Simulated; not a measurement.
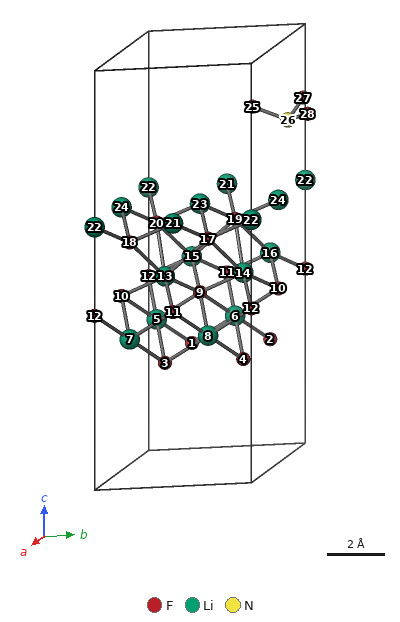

Fig. 1: The structure as given in the input (ball-and-stick view of the cell of the calculation, with the vacuum cut short, seen slightly off an axis; atoms are numbered from 1 in the order of the input). An atom can appear more than once, as a periodic image.

Run report: Li12NF15, geometry relaxation (part 1 of 4)

The run: geometry relaxation of Li12NF15 (slab, 28 atoms in the cell). Method and program: DFT PBE+D3(BJ), scalar-relativistic, plane waves, PAW, no spin polarisation.

The structure derives from an entry of the Crystallography Open Database. The input holds or restrains some coordinates. Forces given for the steps count only the free coordinates. It belongs to a series of runs on one base structure; here: 1 NF3 a cell, flat, over a bridge F-F site. Figures and captions count atoms from 1; the log counts them from 0 in places.

**The program's output**
```
Engine: dft, aarch64-unknown-linux-gnu
Pseudopotentials: kind: paw
Pseudopotential: F, paw, valence charge 7, recommended cutoff 420 eV (normal), F.paw
Pseudopotential: Li, paw, valence charge 3, recommended cutoff 420 eV (normal), Li.paw
Pseudopotential: N, paw, valence charge 5, recommended cutoff 420 eV (normal), N.paw
Functional definition: PBE
  parameter kappa = 0.804
  parameter beta = 0.06672455060314922
  exchange = pbe_x(kappa = kappa, mu = beta*pi^2/3)
  correlation = pbe_c(beta = beta)
Crystal: 28 atoms, lattice volume = 673.075 Å³
Basis set: ecut = 420 eV, 13197 PW (Γ), exchange–correlation on 80×80×360 points (8 copies of the dense FFT grid, shifted against one another)
Bands: 101, of which v1, the nominal top of the filled ones, is band 73 counted from 1 (72 counted from 0)
Symmetry: 1 space group operations
Space group: P1 (ITA 1), of the structure as read, at distance tolerance 8.8e-5 Å
k-points: 5 of 9 (time reversal used)
Non-local potential: F, projectors of the file, l = 0: 2, l = 1: 2, l = 2: 1
Non-local potential: Li, projectors of the file, l = 0: 3, l = 1: 2, l = 2: 1
Non-local potential: N, projectors of the file, l = 0: 2, l = 1: 2, l = 2: 1
PAW form: soft (Blöchl's): semilocal exchange-correlation on the pseudo side does not see the compensation charge
PAW one-centre angular grid: F, 110 points (default); XC on 64 Gauss nodes
PAW one-centre angular grid: Li, 110 points (default); XC on 64 Gauss nodes
PAW one-centre angular grid: N, 110 points (default); XC on 64 Gauss nodes
Initial density: superposition of atomic densities (neutral atoms: chi_scale 0, normalization atom), corrected by the library's trained network
Initial wavefunctions: pseudopotential atomic-orbital guess
Functional: x = pbe(κ = 0.804, μ = 0.2195149727645171), c = pbe(β = 0.06672455060314922)
SCF iter   1: F=—  HF=-14986.228681 eV  |F-HF|=—  |Δ(HF+E_count)|=         —  Δρ=9.14e-3  dr2=2.59e0  ethr=1.77e-3  p=1.348 e·Å  D=3.62e-1 V/Å  ΔV_dip=-8.80 eV  dr2_dipole=6.45e-1  V_vac-E_F(+/−)=3.16/11.95 eV  ⟨swp⟩=8.6  Hψ=2790  notcnv=0  defer=85
efield: sawtooth ramp at fractional position 0.9833 (placed from the atoms, in the widest stretch of the axis that holds none; the zero of the levels goes with the place), width 0.0400; the density the first Hamiltonian is built on has a dipole p = 1.348 e·Å; the dipole correction subtracts the counter field D = 3.62e-1 V/Å, which shifts the + side's vacuum level by -8.80 eV against the − side's; the planar-averaged density in the ramp window peaks in size at 2.1e-5 e/Å³
preconditioner: auto → LDOS  [insulator: Δε(μ)=0.217 eV  Ē_g=12.775 eV  σ=0.050 eV  W_gap=0.83  n_scr=94 (ndim 8)  ℏωp=14.3 eV  f_vac=0.579  D(μ)=9.42/eV (n_scr^D=54)  ε∞_Penn≈2.3  β→1.0]
SCF iter   2: F=—  HF=-14988.605768 eV  |F-HF|=—  |Δ(HF+E_count)|=    2.38e0  Δρ=2.38e-2  dr2=2.75e1  ethr=1.77e-3  p=1.004 e·Å  D=2.70e-1 V/Å  ΔV_dip=-6.55 eV  dr2_dipole=1.08e1  V_vac-E_F(+/−)=3.63/10.19 eV  ⟨swp⟩=3.0  Hψ=939  notcnv=0  defer=111  recentre
preconditioner: auto → Resta (q_TF=auto, 2.115 Å⁻¹)  ε∞=2.1  [insulator: Δε(μ)=1.451 eV  Ē_g=13.481 eV  σ=0.050 eV  W_gap=1.00  n_scr=94 (ndim 8)  ℏωp=14.3 eV  f_vac=0.574  D(μ)=0.00/eV (n_scr^D=0)  ε∞_Penn≈2.1  vacuum switching on, ρ_ref=1.3e-2 e/Å³  β→0.5]
SCF iter   3: F=—  HF=-14986.111176 eV  |F-HF|=—  |Δ(HF+E_count)|=    2.49e0  Δρ=8.93e-3  dr2=3.24e0  ethr=1.77e-3  p=1.402 e·Å  D=3.77e-1 V/Å  ΔV_dip=-9.15 eV  dr2_dipole=1.27e0  V_vac-E_F(+/−)=2.44/11.59 eV  ⟨swp⟩=3.0  Hψ=855  notcnv=0  defer=104
SCF iter   4: F=—  HF=-14985.893704 eV  |F-HF|=—  |Δ(HF+E_count)|=   2.17e-1  Δρ=8.51e-3  dr2=3.66e0  ethr=1.77e-3  p=1.295 e·Å  D=3.48e-1 V/Å  ΔV_dip=-8.45 eV  dr2_dipole=1.46e0  V_vac-E_F(+/−)=2.80/11.25 eV  ⟨swp⟩=2.0  Hψ=605  notcnv=0  defer=111
SCF iter   5: F=—  HF=-14986.116260 eV  |F-HF|=—  |Δ(HF+E_count)|=   2.23e-1  Δρ=9.88e-3  dr2=4.63e0  ethr=1.77e-3  p=1.402 e·Å  D=3.77e-1 V/Å  ΔV_dip=-9.15 eV  dr2_dipole=2.02e0  V_vac-E_F(+/−)=2.14/11.29 eV  ⟨swp⟩=1.2  Hψ=392  notcnv=0  defer=111
SCF iter   6: F=—  HF=-14986.016491 eV  |F-HF|=—  |Δ(HF+E_count)|=   9.98e-2  Δρ=6.37e-3  dr2=1.78e0  ethr=1.77e-3  p=1.337 e·Å  D=3.59e-1 V/Å  ΔV_dip=-8.73 eV  dr2_dipole=7.25e-1  V_vac-E_F(+/−)=2.45/11.18 eV  ⟨swp⟩=1.6  Hψ=588  notcnv=0  defer=104
SCF iter   7: F=—  HF=-14985.922836 eV  |F-HF|=—  |Δ(HF+E_count)|=   9.37e-2  Δρ=5.66e-3  dr2=1.63e0  ethr=1.22e-3  p=1.293 e·Å  D=3.48e-1 V/Å  ΔV_dip=-8.44 eV  dr2_dipole=6.74e-1  V_vac-E_F(+/−)=2.71/11.15 eV  ⟨swp⟩=2.0  Hψ=595  notcnv=0  defer=104
SCF iter   8: F=—  HF=-14985.888318 eV  |F-HF|=—  |Δ(HF+E_count)|=   3.45e-2  Δρ=8.55e-3  dr2=3.57e0  ethr=1.12e-3  p=1.253 e·Å  D=3.37e-1 V/Å  ΔV_dip=-8.18 eV  dr2_dipole=1.49e0  V_vac-E_F(+/−)=2.84/11.02 eV  ⟨swp⟩=1.2  Hψ=547  notcnv=0  defer=104
SCF iter   9: F=—  HF=-14985.895260 eV  |F-HF|=—  |Δ(HF+E_count)|=   6.94e-3  Δρ=5.49e-3  dr2=1.52e0  ethr=1.12e-3  p=1.279 e·Å  D=3.44e-1 V/Å  ΔV_dip=-8.35 eV  dr2_dipole=6.45e-1  V_vac-E_F(+/−)=2.72/11.07 eV  ⟨swp⟩=1.0  Hψ=436  notcnv=0  defer=105
SCF iter  10: F=—  HF=-14985.875228 eV  |F-HF|=—  |Δ(HF+E_count)|=   2.00e-2  Δρ=4.00e-3  dr2=7.92e-1  ethr=1.04e-3  p=1.254 e·Å  D=3.37e-1 V/Å  ΔV_dip=-8.19 eV  dr2_dipole=3.35e-1  V_vac-E_F(+/−)=2.84/11.03 eV  ⟨swp⟩=1.0  Hψ=397  notcnv=0  defer=105
SCF iter  11: F=—  HF=-14985.871688 eV  |F-HF|=—  |Δ(HF+E_count)|=   3.54e-3  Δρ=5.98e-4  dr2=1.82e-2  ethr=5.43e-4  p=1.257 e·Å  D=3.38e-1 V/Å  ΔV_dip=-8.21 eV  dr2_dipole=7.93e-3  V_vac-E_F(+/−)=2.83/11.04 eV  ⟨swp⟩=1.0  Hψ=546  notcnv=0  defer=105
SCF iter  12: F=—  HF=-14985.871977 eV  |F-HF|=—  |Δ(HF+E_count)|=   2.90e-4  Δρ=5.47e-4  dr2=9.88e-3  ethr=1.25e-5  p=1.259 e·Å  D=3.38e-1 V/Å  ΔV_dip=-8.22 eV  dr2_dipole=3.69e-3  V_vac-E_F(+/−)=2.82/11.04 eV  ⟨swp⟩=1.0  Hψ=397  notcnv=0  defer=106
SCF iter  13: F=—  HF=-14985.872002 eV  |F-HF|=—  |Δ(HF+E_count)|=   2.45e-5  Δρ=4.44e-4  dr2=1.10e-2  ethr=6.77e-6  p=1.257 e·Å  D=3.38e-1 V/Å  ΔV_dip=-8.21 eV  dr2_dipole=4.88e-3  V_vac-E_F(+/−)=2.83/11.04 eV  ⟨swp⟩=1.0  Hψ=397  notcnv=0  defer=106
SCF iter  14: F=—  HF=-14985.871992 eV  |F-HF|=—  |Δ(HF+E_count)|=   9.52e-6  Δρ=3.29e-4  dr2=4.68e-3  ethr=6.77e-6  p=1.259 e·Å  D=3.39e-1 V/Å  ΔV_dip=-8.22 eV  dr2_dipole=1.83e-3  V_vac-E_F(+/−)=2.82/11.04 eV  ⟨swp⟩=1.0  Hψ=397  notcnv=0  defer=106
SCF iter  15: F=—  HF=-14985.872000 eV  |F-HF|=—  |Δ(HF+E_count)|=   7.42e-6  Δρ=3.06e-4  dr2=4.58e-3  ethr=3.21e-6  p=1.260 e·Å  D=3.39e-1 V/Å  ΔV_dip=-8.22 eV  dr2_dipole=1.84e-3  V_vac-E_F(+/−)=2.82/11.04 eV  ⟨swp⟩=1.0  Hψ=397  notcnv=0  defer=106
SCF iter  16: F=—  HF=-14985.872000 eV  |F-HF|=—  |Δ(HF+E_count)|=   3.92e-7  Δρ=2.74e-4  dr2=3.46e-3  ethr=3.13e-6  p=1.259 e·Å  D=3.38e-1 V/Å  ΔV_dip=-8.22 eV  dr2_dipole=1.51e-3  V_vac-E_F(+/−)=2.82/11.04 eV  ⟨swp⟩=1.0  Hψ=397  notcnv=0  defer=106
SCF iter  17: F=—  HF=-14985.871996 eV  |F-HF|=—  |Δ(HF+E_count)|=   4.52e-6  Δρ=2.23e-4  dr2=2.24e-3  ethr=2.37e-6  p=1.259 e·Å  D=3.39e-1 V/Å  ΔV_dip=-8.22 eV  dr2_dipole=9.78e-4  V_vac-E_F(+/−)=2.82/11.04 eV  ⟨swp⟩=1.0  Hψ=397  notcnv=0  defer=106
SCF iter  18: F=—  HF=-14985.871986 eV  |F-HF|=—  |Δ(HF+E_count)|=   9.51e-6  Δρ=4.14e-5  dr2=7.18e-5  ethr=1.53e-6  p=1.260 e·Å  D=3.39e-1 V/Å  ΔV_dip=-8.22 eV  dr2_dipole=3.37e-5  V_vac-E_F(+/−)=2.82/11.04 eV  ⟨swp⟩=1.0  Hψ=397  notcnv=0  defer=106
SCF iter  19: F=-14985.871984 eV  HF=-14985.871986 eV  |F-HF|=2.40e-6  |Δ(HF+E_count)|=   5.40e-8  Δρ=2.21e-5  dr2=2.89e-6  ethr=2.74e-8  p=1.260 e·Å  D=3.39e-1 V/Å  ΔV_dip=-8.23 eV  dr2_dipole=3.81e-7  V_vac-E_F(+/−)=2.82/11.04 eV  ⟨swp⟩=31.0  Hψ=6143  notcnv=0
SCF 1 converged in 19 iterations: F = -14985.871984 eV  dr2 = 2.89e-6
  Residual-converged pass: ⟨swp⟩=1.0  Hψ=525  notcnv=0  max |occ|·‖R‖ = 7.0e-9 eV (tolerance 1.0e-8 eV)  dr2=2.89e-6  dr2_onsite=1.51e-7  max |Δocc| = 6.2e-13
  greatest PAW one-centre occupation: 1.000 electrons in one spin orbital (limit 2), on the Li atom at site 23 (counted from 0), in its partial waves of l = 0
relax step   1: F+E_penalty+E_count = -14985.87198381 eV  Δ(F+E_penalty+E_count) = +0.000e0 eV  max|allowed force component| = 3.682e0 eV/Å  Δτ_max = 0.0000 Å  (19 SCF iters, dr2 threshold 4.00e-5 eV, accepted)
Initial density: handed on by an earlier stage of this run
Initial wavefunctions: those handed on with the density
iter 1 solved again at ethr=1.29e-3 eV; its pass at ethr=3.10e-3 eV (dr2=1.88e0 eV) is discarded
SCF iter   1: F=—  HF=-14986.101045 eV  |F-HF|=—  |Δ(HF+E_count)|=         —  Δρ=2.10e-2  dr2=1.88e0  ethr=1.29e-3  p=1.260 e·Å  D=3.39e-1 V/Å  ΔV_dip=-8.23 eV  dr2_dipole=7.36e-1  V_vac-E_F(+/−)=2.85/11.07 eV  ⟨swp⟩=1.0  Hψ=1787  notcnv=0  defer=108
efield: sawtooth ramp at fractional position 0.9833 (handed on by an earlier solve), width 0.0400; the density the first Hamiltonian is built on has a dipole p = 1.260 e·Å; the dipole correction subtracts the counter field D = 3.39e-1 V/Å, which shifts the + side's vacuum level by -8.23 eV against the − side's; the planar-averaged density in the ramp window peaks in size at 4.2e-6 e/Å³
preconditioner: auto → LDOS  [insulator: Δε(μ)=0.128 eV  Ē_g=12.699 eV  σ=0.050 eV  W_gap=0.83  n_scr=94 (ndim 8)  ℏωp=14.3 eV  f_vac=0.571  D(μ)=9.80/eV (n_scr^D=54)  ε∞_Penn≈2.3  β→1.0]
SCF iter   2: F=—  HF=-14986.960024 eV  |F-HF|=—  |Δ(HF+E_count)|=   8.59e-1  Δρ=2.24e-2  dr2=2.34e1  ethr=1.29e-3  p=1.032 e·Å  D=2.78e-1 V/Å  ΔV_dip=-6.74 eV  dr2_dipole=9.86e0  V_vac-E_F(+/−)=4.05/10.79 eV  ⟨swp⟩=3.0  Hψ=735  notcnv=0  defer=109  recentre
preconditioner: auto → Resta (q_TF=auto, 2.115 Å⁻¹)  ε∞=2.3  [insulator: Δε(μ)=0.262 eV  Ē_g=12.725 eV  σ=0.050 eV  W_gap=1.00  n_scr=94 (ndim 8)  ℏωp=14.3 eV  f_vac=0.572  D(μ)=0.01/eV (n_scr^D=0)  ε∞_Penn≈2.3  vacuum switching on, ρ_ref=1.2e-2 e/Å³  β→0.5]
SCF iter   3: F=—  HF=-14986.892170 eV  |F-HF|=—  |Δ(HF+E_count)|=   6.79e-2  Δρ=2.60e-2  dr2=2.43e1  ethr=1.29e-3  p=1.394 e·Å  D=3.75e-1 V/Å  ΔV_dip=-9.10 eV  dr2_dipole=1.09e1  V_vac-E_F(+/−)=2.07/11.17 eV  ⟨swp⟩=2.0  Hψ=619  notcnv=0  defer=115
SCF iter   4: F=—  HF=-14986.151155 eV  |F-HF|=—  |Δ(HF+E_count)|=   7.41e-1  Δρ=8.28e-3  dr2=1.61e0  ethr=1.29e-3  p=1.202 e·Å  D=3.23e-1 V/Å  ΔV_dip=-7.84 eV  dr2_dipole=6.24e-1  V_vac-E_F(+/−)=3.20/11.05 eV  ⟨swp⟩=2.6  Hψ=623  notcnv=0  defer=106
SCF iter   5: F=—  HF=-14986.143746 eV  |F-HF|=—  |Δ(HF+E_count)|=   7.41e-3  Δρ=5.81e-3  dr2=1.60e0  ethr=1.10e-3  p=1.169 e·Å  D=3.14e-1 V/Å  ΔV_dip=-7.63 eV  dr2_dipole=7.20e-1  V_vac-E_F(+/−)=3.37/11.01 eV  ⟨swp⟩=1.4  Hψ=601  notcnv=0  defer=100
SCF iter   6: F=—  HF=-14986.211816 eV  |F-HF|=—  |Δ(HF+E_count)|=   6.81e-2  Δρ=6.16e-3  dr2=1.68e0  ethr=1.09e-3  p=1.228 e·Å  D=3.30e-1 V/Å  ΔV_dip=-8.01 eV  dr2_dipole=6.57e-1  V_vac-E_F(+/−)=3.06/11.08 eV  ⟨swp⟩=1.6  Hψ=436  notcnv=0  defer=100
SCF iter   7: F=—  HF=-14986.232305 eV  |F-HF|=—  |Δ(HF+E_count)|=   2.05e-2  Δρ=7.04e-3  dr2=1.79e0  ethr=1.09e-3  p=1.242 e·Å  D=3.34e-1 V/Å  ΔV_dip=-8.11 eV  dr2_dipole=6.74e-1  V_vac-E_F(+/−)=2.98/11.08 eV  ⟨swp⟩=1.6  Hψ=600  notcnv=0  defer=101
SCF iter   8: F=—  HF=-14986.216873 eV  |F-HF|=—  |Δ(HF+E_count)|=   1.54e-2  Δρ=5.66e-3  dr2=1.65e0  ethr=1.09e-3  p=1.242 e·Å  D=3.34e-1 V/Å  ΔV_dip=-8.11 eV  dr2_dipole=6.80e-1  V_vac-E_F(+/−)=2.99/11.09 eV  ⟨swp⟩=1.8  Hψ=417  notcnv=0  defer=101
SCF iter   9: F=—  HF=-14986.161638 eV  |F-HF|=—  |Δ(HF+E_count)|=   5.52e-2  Δρ=5.68e-3  dr2=1.56e0  ethr=1.09e-3  p=1.216 e·Å  D=3.27e-1 V/Å  ΔV_dip=-7.94 eV  dr2_dipole=6.36e-1  V_vac-E_F(+/−)=3.14/11.08 eV  ⟨swp⟩=1.8  Hψ=477  notcnv=0  defer=101
SCF iter  10: F=—  HF=-14986.144814 eV  |F-HF|=—  |Δ(HF+E_count)|=   1.68e-2  Δρ=6.29e-3  dr2=1.92e0  ethr=1.07e-3  p=1.192 e·Å  D=3.21e-1 V/Å  ΔV_dip=-7.78 eV  dr2_dipole=8.18e-1  V_vac-E_F(+/−)=3.24/11.03 eV  ⟨swp⟩=1.4  Hψ=476  notcnv=0  defer=103
SCF iter  11: F=—  HF=-14986.139929 eV  |F-HF|=—  |Δ(HF+E_count)|=   4.89e-3  Δρ=3.12e-3  dr2=4.84e-1  ethr=1.07e-3  p=1.208 e·Å  D=3.25e-1 V/Å  ΔV_dip=-7.88 eV  dr2_dipole=2.00e-1  V_vac-E_F(+/−)=3.18/11.07 eV  ⟨swp⟩=1.2  Hψ=586  notcnv=0  defer=103
SCF iter  12: F=—  HF=-14986.134606 eV  |F-HF|=—  |Δ(HF+E_count)|=   5.32e-3  Δρ=8.72e-4  dr2=3.62e-2  ethr=3.32e-4  p=1.204 e·Å  D=3.24e-1 V/Å  ΔV_dip=-7.86 eV  dr2_dipole=1.44e-2  V_vac-E_F(+/−)=3.20/11.06 eV  ⟨swp⟩=1.6  Hψ=486  notcnv=0  defer=109
SCF iter  13: F=—  HF=-14986.134515 eV  |F-HF|=—  |Δ(HF+E_count)|=   9.07e-5  Δρ=3.87e-4  dr2=5.72e-3  ethr=2.48e-5  p=1.204 e·Å  D=3.24e-1 V/Å  ΔV_dip=-7.86 eV  dr2_dipole=2.13e-3  V_vac-E_F(+/−)=3.19/11.05 eV  ⟨swp⟩=1.6  Hψ=421  notcnv=0  defer=109
SCF iter  14: F=—  HF=-14986.134912 eV  |F-HF|=—  |Δ(HF+E_count)|=   3.96e-4  Δρ=9.98e-4  dr2=4.92e-2  ethr=3.92e-6  p=1.206 e·Å  D=3.24e-1 V/Å  ΔV_dip=-7.87 eV  dr2_dipole=2.04e-2  V_vac-E_F(+/−)=3.18/11.05 eV  ⟨swp⟩=1.6  Hψ=453  notcnv=0  defer=109  recentre
SCF iter  15: F=—  HF=-14986.134850 eV  |F-HF|=—  |Δ(HF+E_count)|=   6.16e-5  Δρ=7.37e-4  dr2=8.72e-3  ethr=3.92e-6  p=1.205 e·Å  D=3.24e-1 V/Å  ΔV_dip=-7.87 eV  dr2_dipole=2.46e-3  V_vac-E_F(+/−)=3.18/11.05 eV  ⟨swp⟩=1.2  Hψ=398  notcnv=0  defer=109
SCF iter  16: F=—  HF=-14986.134748 eV  |F-HF|=—  |Δ(HF+E_count)|=   1.02e-4  Δρ=3.35e-4  dr2=5.30e-3  ethr=3.92e-6  p=1.205 e·Å  D=3.24e-1 V/Å  ΔV_dip=-7.87 eV  dr2_dipole=2.21e-3  V_vac-E_F(+/−)=3.18/11.04 eV  ⟨swp⟩=1.6  Hψ=409  notcnv=0  defer=109
SCF iter  17: F=—  HF=-14986.134745 eV  |F-HF|=—  |Δ(HF+E_count)|=   3.51e-6  Δρ=2.83e-4  dr2=1.29e-3  ethr=3.63e-6  p=1.205 e·Å  D=3.24e-1 V/Å  ΔV_dip=-7.86 eV  dr2_dipole=3.74e-4  V_vac-E_F(+/−)=3.18/11.04 eV  ⟨swp⟩=1.4  Hψ=452  notcnv=0  defer=109
SCF iter  18: F=-14986.134664 eV  HF=-14986.134716 eV  |F-HF|=5.21e-5  |Δ(HF+E_count)|=   2.85e-5  Δρ=9.04e-5  dr2=5.54e-5  ethr=6.85e-8  p=1.205 e·Å  D=3.24e-1 V/Å  ΔV_dip=-7.87 eV  dr2_dipole=1.67e-6  V_vac-E_F(+/−)=3.18/11.04 eV  ⟨swp⟩=25.0  Hψ=5682  notcnv=0
SCF 2 converged in 18 iterations: F = -14986.134664 eV  dr2 = 5.54e-5
[... from here on the iterations of each SCF are left out, up to the last one ...]
relax step   2: F+E_penalty+E_count = -14986.13466419 eV  Δ(F+E_penalty+E_count) = -2.627e-1 eV  max|allowed force component| = 9.221e-1 eV/Å  Δτ_max = 0.1918 Å  (18 SCF iters, dr2 threshold 1.00e-4 eV, accepted)
[... from here on the SCF iterations and repeated set-up lines of each step are left out, up to the last step ...]
SCF 3 converged in 12 iterations: F = -14986.214012 eV  dr2 = 5.02e-5
relax step   3: F+E_penalty+E_count = -14986.21401207 eV  Δ(F+E_penalty+E_count) = -7.935e-2 eV  max|allowed force component| = 2.714e-1 eV/Å  Δτ_max = 0.1915 Å  (12 SCF iters, dr2 threshold 5.31e-5 eV, accepted)
SCF 4 converged in 14 iterations: F = -14986.246269 eV  dr2 = 1.50e-6
relax step   4: F+E_penalty+E_count = -14986.24626855 eV  Δ(F+E_penalty+E_count) = -3.226e-2 eV  max|allowed force component| = 1.613e-1 eV/Å  Δτ_max = 0.2000 Å  (14 SCF iters, dr2 threshold 4.62e-6 eV, accepted)
SCF 5 converged in 13 iterations: F = -14986.270047 eV  dr2 = 1.18e-6
relax step   5: F+E_penalty+E_count = -14986.27004708 eV  Δ(F+E_penalty+E_count) = -2.378e-2 eV  max|allowed force component| = 1.809e-1 eV/Å  Δτ_max = 0.1930 Å  (13 SCF iters, dr2 threshold 2.25e-6 eV, accepted)
SCF 6 converged in 12 iterations: F = -14986.295796 eV  dr2 = 7.54e-7
relax step   6: F+E_penalty+E_count = -14986.29579562 eV  Δ(F+E_penalty+E_count) = -2.575e-2 eV  max|allowed force component| = 1.827e-1 eV/Å  Δτ_max = 0.1950 Å  (12 SCF iters, dr2 threshold 1.16e-5 eV, accepted)
SCF 7 converged in 10 iterations: F = -14986.322552 eV  dr2 = 5.70e-6
relax step   7: F+E_penalty+E_count = -14986.32255244 eV  Δ(F+E_penalty+E_count) = -2.676e-2 eV  max|allowed force component| = 9.698e-2 eV/Å  Δτ_max = 0.1972 Å  (10 SCF iters, dr2 threshold 3.34e-5 eV, accepted)
SCF 8 converged in 12 iterations: F = -14986.340067 eV  dr2 = 2.26e-6
relax step   8: F+E_penalty+E_count = -14986.34006739 eV  Δ(F+E_penalty+E_count) = -1.751e-2 eV  max|allowed force component| = 3.748e-2 eV/Å  Δτ_max = 0.1974 Å  (12 SCF iters, dr2 threshold 2.65e-6 eV, accepted)
SCF 9 converged in 7 iterations: F = -14986.340068 eV  dr2 = 7.53e-8
relax step   9: F+E_penalty+E_count = -14986.34006806 eV  Δ(F+E_penalty+E_count) = -6.732e-7 eV  max|allowed force component| = 3.768e-2 eV/Å  Δτ_max = 0.0000 Å  (7 SCF iters, accepted)
SCF 10 converged in 17 iterations: F = -14986.350498 eV  dr2 = 4.89e-8
relax step  10: F+E_penalty+E_count = -14986.35049792 eV  Δ(F+E_penalty+E_count) = -1.043e-2 eV  max|allowed force component| = 3.583e-2 eV/Å  Δτ_max = 0.1919 Å  (17 SCF iters, accepted)
SCF 11 converged in 19 iterations: F = -14986.356811 eV  dr2 = 9.91e-8
```

Cost: the PBE+D3(BJ) relaxation behind this (28 atoms in its input) took 8 min on 2 threads of Arm Neoverse V1, with a peak memory of 1.3 GiB. The command was `dft run input.yaml --threads 2 --pin off --max-ram 5120MiB --backend cpu --events-out ev --progress --plain --runs-dir out`. The host was shared, and the program was a development build.
